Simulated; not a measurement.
# Preparing GaN (P6_3mc) as a host crystal, part 3 of 3

Aim: the runs on the perfect crystal GaN (P6_3mc) that a defect calculation needs first.

Plane-wave PAW DFT, r2SCAN; single point of the host's primitive cell on a dense mesh; PAW set soft_1 (the session's first sound run).

So far: Set-up; Primitive cell on a dense mesh; Self-consistent run; Defect free supercell relaxed from its symmetric sites.

### 5. Defect free supercell relaxed from displaced atoms

This step: plane-wave PAW DFT, r2SCAN; relaxation of the defect-free supercell from random displacements, a test of the host's stability; PAW set soft_1.

pristine.rattled/input.yaml reads:

```yaml
crystal:
  lattice:
    - [9.6930648988, 0.0, 0.0]
    - [-4.8465324494, 8.3944404429, 0.0]
    - [0.0, 0.0, 10.5231781777]
  atoms:
    - { symbol: Ga, position: [0.2222222222, 0.1111111111, 0.249553118] }
    - { symbol: Ga, position: [0.1111111111, 0.2222222222, 0.499553118] }
    - { symbol: "N", position: [0.2222222222, 0.1111111111, 0.437946882] }
    - { symbol: "N", position: [0.1111111111, 0.2222222222, 0.187946882] }
    - { symbol: Ga, position: [0.2222222222, 0.1111111111, 0.749553118] }
    - { symbol: Ga, position: [0.1111111111, 0.2222222222, 0.999553118] }
    - { symbol: "N", position: [0.2222222222, 0.1111111111, 0.937946882] }
    - { symbol: "N", position: [0.1111111111, 0.2222222222, 0.687946882] }
    - { symbol: Ga, position: [0.2222222222, 0.4444444444, 0.249553118] }
    - { symbol: Ga, position: [0.1111111111, 0.5555555556, 0.499553118] }
    - { symbol: "N", position: [0.2222222222, 0.4444444444, 0.437946882] }
    - { symbol: "N", position: [0.1111111111, 0.5555555556, 0.187946882] }
    - { symbol: Ga, position: [0.2222222222, 0.4444444444, 0.749553118] }
    - { symbol: Ga, position: [0.1111111111, 0.5555555556, 0.999553118] }
    - { symbol: "N", position: [0.2222222222, 0.4444444444, 0.937946882] }
    - { symbol: "N", position: [0.1111111111, 0.5555555556, 0.687946882] }
    - { symbol: Ga, position: [0.2222222222, 0.7777777778, 0.249553118] }
    - { symbol: Ga, position: [0.1111111111, 0.8888888889, 0.499553118] }
    - { symbol: "N", position: [0.2222222222, 0.7777777778, 0.437946882] }
    - { symbol: "N", position: [0.1111111111, 0.8888888889, 0.187946882] }
    - { symbol: Ga, position: [0.2222222222, 0.7777777778, 0.749553118] }
    - { symbol: Ga, position: [0.1111111111, 0.8888888889, 0.999553118] }
    - { symbol: "N", position: [0.2222222222, 0.7777777778, 0.937946882] }
    - { symbol: "N", position: [0.1111111111, 0.8888888889, 0.687946882] }
    - { symbol: Ga, position: [0.5555555556, 0.1111111111, 0.249553118] }
    - { symbol: Ga, position: [0.4444444444, 0.2222222222, 0.499553118] }
    - { symbol: "N", position: [0.5555555556, 0.1111111111, 0.437946882] }
    - { symbol: "N", position: [0.4444444444, 0.2222222222, 0.187946882] }
    - { symbol: Ga, position: [0.5555555556, 0.1111111111, 0.749553118] }
    - { symbol: Ga, position: [0.4444444444, 0.2222222222, 0.999553118] }
    - { symbol: "N", position: [0.5555555556, 0.1111111111, 0.937946882] }
    - { symbol: "N", position: [0.4444444444, 0.2222222222, 0.687946882] }
    - { symbol: Ga, position: [0.5555555556, 0.4444444444, 0.249553118] }
    - { symbol: Ga, position: [0.4444444444, 0.5555555556, 0.499553118] }
    - { symbol: "N", position: [0.5555555556, 0.4444444444, 0.437946882] }
    - { symbol: "N", position: [0.4444444444, 0.5555555556, 0.187946882] }
    - { symbol: Ga, position: [0.5555555556, 0.4444444444, 0.749553118] }
    - { symbol: Ga, position: [0.4444444444, 0.5555555556, 0.999553118] }
    - { symbol: "N", position: [0.5555555556, 0.4444444444, 0.937946882] }
    - { symbol: "N", position: [0.4444444444, 0.5555555556, 0.687946882] }
    - { symbol: Ga, position: [0.5555555556, 0.7777777778, 0.249553118] }
    - { symbol: Ga, position: [0.4444444444, 0.8888888889, 0.499553118] }
    - { symbol: "N", position: [0.5555555556, 0.7777777778, 0.437946882] }
    - { symbol: "N", position: [0.4444444444, 0.8888888889, 0.187946882] }
    - { symbol: Ga, position: [0.5555555556, 0.7777777778, 0.749553118] }
    - { symbol: Ga, position: [0.4444444444, 0.8888888889, 0.999553118] }
    - { symbol: "N", position: [0.5555555556, 0.7777777778, 0.937946882] }
    - { symbol: "N", position: [0.4444444444, 0.8888888889, 0.687946882] }
    - { symbol: Ga, position: [0.8888888889, 0.1111111111, 0.249553118] }
    - { symbol: Ga, position: [0.7777777778, 0.2222222222, 0.499553118] }
    - { symbol: "N", position: [0.8888888889, 0.1111111111, 0.437946882] }
    - { symbol: "N", position: [0.7777777778, 0.2222222222, 0.187946882] }
    - { symbol: Ga, position: [0.8888888889, 0.1111111111, 0.749553118] }
    - { symbol: Ga, position: [0.7777777778, 0.2222222222, 0.999553118] }
    - { symbol: "N", position: [0.8888888889, 0.1111111111, 0.937946882] }
    - { symbol: "N", position: [0.7777777778, 0.2222222222, 0.687946882] }
    - { symbol: Ga, position: [0.8888888889, 0.4444444444, 0.249553118] }
    - { symbol: Ga, position: [0.7777777778, 0.5555555556, 0.499553118] }
    - { symbol: "N", position: [0.8888888889, 0.4444444444, 0.437946882] }
    - { symbol: "N", position: [0.7777777778, 0.5555555556, 0.187946882] }
    - { symbol: Ga, position: [0.8888888889, 0.4444444444, 0.749553118] }
    - { symbol: Ga, position: [0.7777777778, 0.5555555556, 0.999553118] }
    - { symbol: "N", position: [0.8888888889, 0.4444444444, 0.937946882] }
    - { symbol: "N", position: [0.7777777778, 0.5555555556, 0.687946882] }
    - { symbol: Ga, position: [0.8888888889, 0.7777777778, 0.249553118] }
    - { symbol: Ga, position: [0.7777777778, 0.8888888889, 0.499553118] }
    - { symbol: "N", position: [0.8888888889, 0.7777777778, 0.437946882] }
    - { symbol: "N", position: [0.7777777778, 0.8888888889, 0.187946882] }
    - { symbol: Ga, position: [0.8888888889, 0.7777777778, 0.749553118] }
    - { symbol: Ga, position: [0.7777777778, 0.8888888889, 0.999553118] }
    - { symbol: "N", position: [0.8888888889, 0.7777777778, 0.937946882] }
    - { symbol: "N", position: [0.7777777778, 0.8888888889, 0.687946882] }
basis:
  ecutwfc: 500
  xc_grid: 2
hamiltonian:
  xc: r2scan
  pseudopotentials: { kind: paw, paw: { folder: soft_1 } }
kpoints:
  mp_grid: { grid: [1, 1, 1], shift: [0.25, 0.25, 0.25] }
scf:
  occupations: { method: fermi_dirac, width: 0.01 }
  max_iter: 80
output:
  forces: true
relax:
  f_tol: 0.01
  max_steps: 120
  random_displacement: { amplitude: 0.08, seed: 8445 }
checkpoint:
  write: "../pristine.rattled.run"
  compress: false
  write_wavefunctions: false
  write_every: 100000
```

Run with:

```sh
dft run input.yaml --threads 8 --pin off --max-ram 15073MiB --backend cpu --events-out ev --progress --plain --runs-dir out
```

Numbers of over 12 decimals in the logs are rounded to 6 here.

What it wrote:

```text
[...]
Crystal: 72 atoms, lattice volume = 856.248 Å³
Basis set: ecut = 500 eV, 21801 PW (Γ), exchange–correlation on 144×144×160 points (8 copies of the dense FFT grid, shifted against one another)
Bands: 396, of which v1, the nominal top of the filled ones, is band 324 counted from 1 (323 counted from 0)
Symmetry: 1 space group operations
k-points: 1
[...]
SCF iter   1: F=—  HF=-150362.697610 eV  |F-HF|=—  |Δ(HF+E_count)|=         —  Δρ=1.11e-1  dr2=8.35e1  dr2_τ=9.19e0  ethr=3.10e-3  ⟨swp⟩=5.0  Hψ=1224  notcnv=0  defer=7
[...]
SCF iter  10: F=-150346.733352 eV  HF=-150346.733352 eV  |F-HF|=5.12e-7  |Δ(HF+E_count)|=   2.62e-7  Δρ=8.61e-6  dr2=6.52e-7  dr2_τ=8.14e-8  ethr=3.86e-10  ⟨swp⟩=3.0  Hψ=1027  notcnv=0
SCF 1 converged in 10 iterations: F = -150346.733352 eV  dr2 = 6.52e-7
[...]
relax step   1: F+E_penalty+E_count = -150346.73335174 eV  Δ(F+E_penalty+E_count) = +0.000e0 eV  max|allowed force component| = 2.894e0 eV/Å  Δτ_max = 0.0000 Å  (10 SCF iters, dr2 threshold 2.50e-6 eV, accepted)
[... the SCF cycles and remarks between the steps are left out from here to the last step ...]
relax step   2: F+E_penalty+E_count = -150349.71931850 eV  Δ(F+E_penalty+E_count) = -2.986e0 eV  max|allowed force component| = 1.379e0 eV/Å  Δτ_max = 0.0974 Å  (7 SCF iters, dr2 threshold 1.00e-4 eV, accepted)
relax step   3: F+E_penalty+E_count = -150350.68485215 eV  Δ(F+E_penalty+E_count) = -9.655e-1 eV  max|allowed force component| = 1.915e-2 eV/Å  Δτ_max = 0.0736 Å  (6 SCF iters, dr2 threshold 1.00e-4 eV, accepted)
relax step   4: F+E_penalty+E_count = -150350.68487748 eV  Δ(F+E_penalty+E_count) = -2.533e-5 eV  max|allowed force component| = 2.001e-2 eV/Å  Δτ_max = 0.0000 Å  (5 SCF iters, accepted)
SCF iter   1: F=—  HF=-150350.684379 eV  |F-HF|=—  |Δ(HF+E_count)|=         —  Δρ=3.70e-4  dr2=4.15e-4  dr2_τ=1.14e-3  ethr=9.41e-7  ⟨swp⟩=2.0  Hψ=770  notcnv=0  defer=45
[...]
SCF iter   6: F=-150350.685262 eV  HF=-150350.685262 eV  |F-HF|=1.55e-8  |Δ(HF+E_count)|=   4.25e-8  Δρ=1.47e-6  dr2=1.42e-8  dr2_τ=1.05e-9  ethr=1.54e-11  ⟨swp⟩=3.0  Hψ=1027  notcnv=0
SCF 5 converged in 6 iterations: F = -150350.685262 eV  dr2 = 1.42e-8
relax step   5: F+E_penalty+E_count = -150350.68526199 eV  Δ(F+E_penalty+E_count) = -3.845e-4 eV  max|allowed force component| = 6.751e-3 eV/Å  Δτ_max = 0.0020 Å  (6 SCF iters, accepted)
[...]
SCF iter   2: F=-150350.685262 eV  HF=-150350.685262 eV  |F-HF|=1.57e-9  |Δ(HF+E_count)|=   3.32e-9  Δρ=6.65e-7  dr2=3.38e-9  dr2_τ=2.01e-10  ethr=2.19e-12  ⟨swp⟩=3.0  Hψ=1048  notcnv=0
SCF 6 converged in 2 iterations: F = -150350.685262 eV  dr2 = 3.38e-9
SCF converged after 2 iterations
Free energy (F): -150350.685262 eV
[...]
Internal energy: -150350.685262 eV  (E = F + TS)
E sigma→0 (E₀):  -150350.685262 eV
Fermi energy:    10.431194 eV
[...]
--- Forces (eV/Å), atoms counted from 1 ---
  atom   1  Ga     0.00056133     0.00465636     0.00044170
  atom   2  Ga     0.00199704     0.00164684    -0.00588665
  atom   3  N     -0.00196014     0.00117489     0.00233817
  atom   4  N      0.00150288     0.00056299     0.00206414
  atom   5  Ga     0.00244220    -0.00210619    -0.00481508
  atom   6  Ga     0.00209597    -0.00060868    -0.00178493
  atom   7  N      0.00165233     0.00209490     0.00363243
  atom   8  N     -0.00027190    -0.00102274     0.00302695
  atom   9  Ga    -0.00211240     0.00046229     0.00064761
  atom  10  Ga    -0.00175536    -0.00317681     0.00196600
  atom  11  N      0.00071741     0.00018985     0.00316994
  atom  12  N      0.00429334    -0.00065316     0.00027540
  atom  13  Ga     0.00096386     0.00419387    -0.00193546
  atom  14  Ga     0.00032315     0.00218672    -0.00229766
  atom  15  N      0.00077386    -0.00174638     0.00325231
  atom  16  N     -0.00064691    -0.00166166    -0.00189195
  atom  17  Ga     0.00177751    -0.00252284     0.00298800
  atom  18  Ga     0.00208880    -0.00266666    -0.00307491
  atom  19  N      0.00091673     0.00088825     0.00022970
  atom  20  N      0.00082598    -0.00052818    -0.00267080
  atom  21  Ga     0.00103660     0.00115218     0.00099648
  atom  22  Ga    -0.00170850    -0.00050383     0.00047983
  atom  23  N     -0.00146297    -0.00034920     0.00003969
  atom  24  N      0.00035746    -0.00114388     0.00146872
  atom  25  Ga    -0.00056071     0.00025524     0.00315597
  atom  26  Ga     0.00035464     0.00154424    -0.00314928
  atom  27  N     -0.00058835    -0.00005719    -0.00019756
  atom  28  N     -0.00129306     0.00111941     0.00468449
  atom  29  Ga     0.00120541     0.00106001    -0.00358944
  atom  30  Ga     0.00088045    -0.00099288    -0.00668971
  atom  31  N     -0.00194282    -0.00052738     0.00359684
  atom  32  N     -0.00014937    -0.00068722     0.00257117
  atom  33  Ga    -0.00330089    -0.00333139    -0.00356351
  atom  34  Ga    -0.00119982    -0.00227548    -0.00450930
  atom  35  N      0.00114379    -0.00098096     0.00165318
  atom  36  N     -0.00000939     0.00086291    -0.00074322
  atom  37  Ga     0.00115616     0.00158271     0.00069787
  atom  38  Ga    -0.00113172    -0.00051753     0.00296518
  atom  39  N      0.00061059     0.00174583    -0.00018600
  atom  40  N     -0.00114424    -0.00195428     0.00096048
[...]
atom  61  Ga    -0.00200497     0.00321451     0.00037662
  atom  62  Ga    -0.00456514     0.00064451    -0.00537764
  atom  63  N     -0.00096112    -0.00012377    -0.00117407
  atom  64  N      0.00171531    -0.00169618    -0.00145366
  atom  65  Ga     0.00141667    -0.00091343     0.00266722
  atom  66  Ga    -0.00196932     0.00090607     0.00097099
  atom  67  N      0.00045130     0.00166791    -0.00205699
  atom  68  N     -0.00033304    -0.00097816     0.00039730
  atom  69  Ga     0.00228905     0.00087170     0.00273109
  atom  70  Ga     0.00007048    -0.00165117    -0.00296004
  atom  71  N      0.00066417    -0.00366158    -0.00064719
  atom  72  N     -0.00157874    -0.00371997    -0.00033339
  max |Σ_I F_I| component: 5.27e-3 eV/Å
--- Relaxed structure (5 steps of the walk, 5 accepted, 0 SCFs on fresh bases) ---
  F+E_penalty+E_count = -150350.68526199 eV   max|allowed force component| = 6.751e-3 eV/Å
  atoms:
    - { symbol: Ga, position: [0.221768, 0.110386, 0.249644] }
    - { symbol: Ga, position: [0.110324, 0.221879, 0.499672] }
    - { symbol: N, position: [0.221436, 0.110751, 0.438131] }
    - { symbol: N, position: [0.110646, 0.221506, 0.188128] }
    - { symbol: Ga, position: [0.221784, 0.110445, 0.749691] }
    - { symbol: Ga, position: [0.110333, 0.221897, 0.999655] }
    - { symbol: N, position: [0.221424, 0.110751, 0.938145] }
    - { symbol: N, position: [0.110657, 0.221520, 0.688134] }
    - { symbol: Ga, position: [0.221819, 0.443752, 0.249636] }
    - { symbol: Ga, position: [0.110381, 0.555254, 0.499621] }
    - { symbol: N, position: [0.221446, 0.444085, 0.438126] }
    - { symbol: N, position: [0.110657, 0.554862, 0.188144] }
    - { symbol: Ga, position: [0.221771, 0.443729, 0.749653] }
    - { symbol: Ga, position: [0.110348, 0.555208, 0.999661] }
    - { symbol: N, position: [0.221445, 0.444094, 0.938126] }
    - { symbol: N, position: [0.110684, 0.554867, 0.688144] }
    - { symbol: Ga, position: [0.221797, 0.777117, 0.249630] }
    - { symbol: Ga, position: [0.110338, 0.888585, 0.499677] }
    - { symbol: N, position: [0.221434, 0.777444, 0.438139] }
    - { symbol: N, position: [0.110650, 0.888183, 0.188145] }
    - { symbol: Ga, position: [0.221788, 0.777087, 0.749644] }
    - { symbol: Ga, position: [0.110357, 0.888551, 0.999634] }
    - { symbol: N, position: [0.221460, 0.777424, 0.938148] }
    - { symbol: N, position: [0.110663, 0.888208, 0.688155] }
    - { symbol: Ga, position: [0.555131, 0.110415, 0.249634] }
    - { symbol: Ga, position: [0.443663, 0.221864, 0.499665] }
    - { symbol: N, position: [0.554771, 0.110746, 0.438141] }
    - { symbol: N, position: [0.443996, 0.221506, 0.188141] }
    - { symbol: Ga, position: [0.555113, 0.110414, 0.749674] }
    - { symbol: Ga, position: [0.443669, 0.221890, 0.999698] }
    - { symbol: N, position: [0.554781, 0.110760, 0.938139] }
    - { symbol: N, position: [0.443981, 0.221505, 0.688140] }
    - { symbol: Ga, position: [0.555161, 0.443768, 0.249684] }
    - { symbol: Ga, position: [0.443690, 0.555231, 0.499679] }
    - { symbol: N, position: [0.554773, 0.444089, 0.438154] }
    - { symbol: N, position: [0.444012, 0.554837, 0.188133] }
    - { symbol: Ga, position: [0.555125, 0.443731, 0.749648] }
    - { symbol: Ga, position: [0.443700, 0.555213, 0.999617] }
    - { symbol: N, position: [0.554782, 0.444065, 0.938149] }
    - { symbol: N, position: [0.444005, 0.554851, 0.688153] }
    - { symbol: Ga, position: [0.555146, 0.777078, 0.249632] }
    - { symbol: Ga, position: [0.443676, 0.888544, 0.499656] }
    - { symbol: N, position: [0.554775, 0.777416, 0.438135] }
    - { symbol: N, position: [0.444010, 0.888189, 0.188143] }
    - { symbol: Ga, position: [0.555110, 0.777082, 0.749630] }
    - { symbol: Ga, position: [0.443701, 0.888566, 0.999660] }
    - { symbol: N, position: [0.554759, 0.777417, 0.938147] }
    - { symbol: N, position: [0.444018, 0.888186, 0.688145] }
    - { symbol: Ga, position: [0.888451, 0.110400, 0.249633] }
    - { symbol: Ga, position: [0.776999, 0.221857, 0.499650] }
    - { symbol: N, position: [0.888104, 0.110742, 0.438135] }
    - { symbol: N, position: [0.777325, 0.221514, 0.188130] }
    - { symbol: Ga, position: [0.888449, 0.110394, 0.749649] }
    - { symbol: Ga, position: [0.777005, 0.221854, 0.999651] }
    - { symbol: N, position: [0.888122, 0.110746, 0.938128] }
    - { symbol: N, position: [0.777322, 0.221516, 0.688147] }
    - { symbol: Ga, position: [0.888468, 0.443734, 0.249621] }
    - { symbol: Ga, position: [0.777038, 0.555228, 0.499629] }
    - { symbol: N, position: [0.888125, 0.444090, 0.438145] }
    - { symbol: N, position: [0.777330, 0.554844, 0.188144] }
    - { symbol: Ga, position: [0.888472, 0.443733, 0.749643] }
    - { symbol: Ga, position: [0.777049, 0.555210, 0.999674] }
    - { symbol: N, position: [0.888122, 0.444070, 0.938156] }
    - { symbol: N, position: [0.777329, 0.554851, 0.688149] }
    - { symbol: Ga, position: [0.888458, 0.777087, 0.249633] }
    - { symbol: Ga, position: [0.777014, 0.888538, 0.499634] }
    - { symbol: N, position: [0.888102, 0.777412, 0.438145] }
    - { symbol: N, position: [0.777338, 0.888186, 0.188137] }
    - { symbol: Ga, position: [0.888433, 0.777073, 0.749637] }
    - { symbol: Ga, position: [0.777011, 0.888554, 0.999653] }
    - { symbol: N, position: [0.888112, 0.777436, 0.938152] }
    - { symbol: N, position: [0.777342, 0.888201, 0.688136] }
```

Elapsed: 85 s, on 8 threads of Arm Neoverse V1, shared host; peak memory 2.6 GiB; 11 min of CPU time.

Step by step:

| step | energy less that of the first step (eV) | largest force component (eV/Å) |
| --- | --- | --- |
| 1 | 0.0000 | 2.8945 |
| 2 | -2.9860 | 1.3792 |
| 3 | -3.9515 | 0.0191 |
| 4 | -3.9515 | 0.0200 |
| 5 | -3.9519 | 0.0068 |

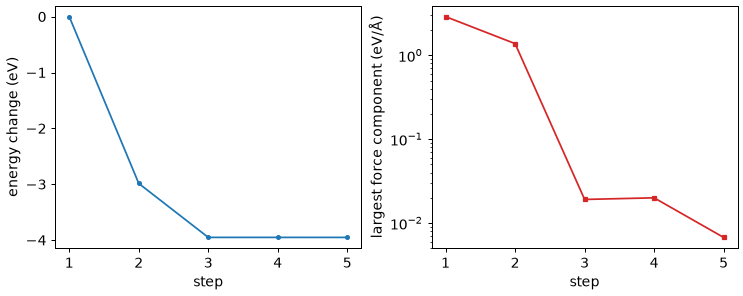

Energy and largest force along the relaxation.

The relaxation ends 55 meV an atom lower than the displaced start, with a largest force component of 0.0068 eV/Å.

### 6. What came out

* supercell relaxed in its symmetry less the displaced and relaxed one: 0.000 eV
* energy an atom at one point at (¼, ¼, ¼) less that on the dense mesh: -0.022 eV

Step 5: The energy fell by 3.952 eV from the randomly displaced start; the atoms end within 0.005 Å of the sites as typed, once the mean shift is taken out. The displaced cell ends within 0.01 eV of the symmetric one relaxed in its symmetry, so no lower structure shows in this supercell. All at zero temperature.

[Logs are printed without paths, hosts, clocks, repeated set-up lines and the standing remarks that a program may print on its own settings, such as how far it seeks lower states.]

[Hosts, paths, dates, database ids (printed as entryN), source tags and the programs' standing remarks are cut or masked in the printed files.]

[Runs of the host that timed out are not shown.]

[For some hosts the program warned that the k-mesh of the response run may be too coarse for force constants and the static dielectric constant; such warnings are not always shown.]

[The program warned that the k-mesh of a response run behind this text may be too coarse: force constants, and the static dielectric constant and all else formed from them, are not shown converged.]
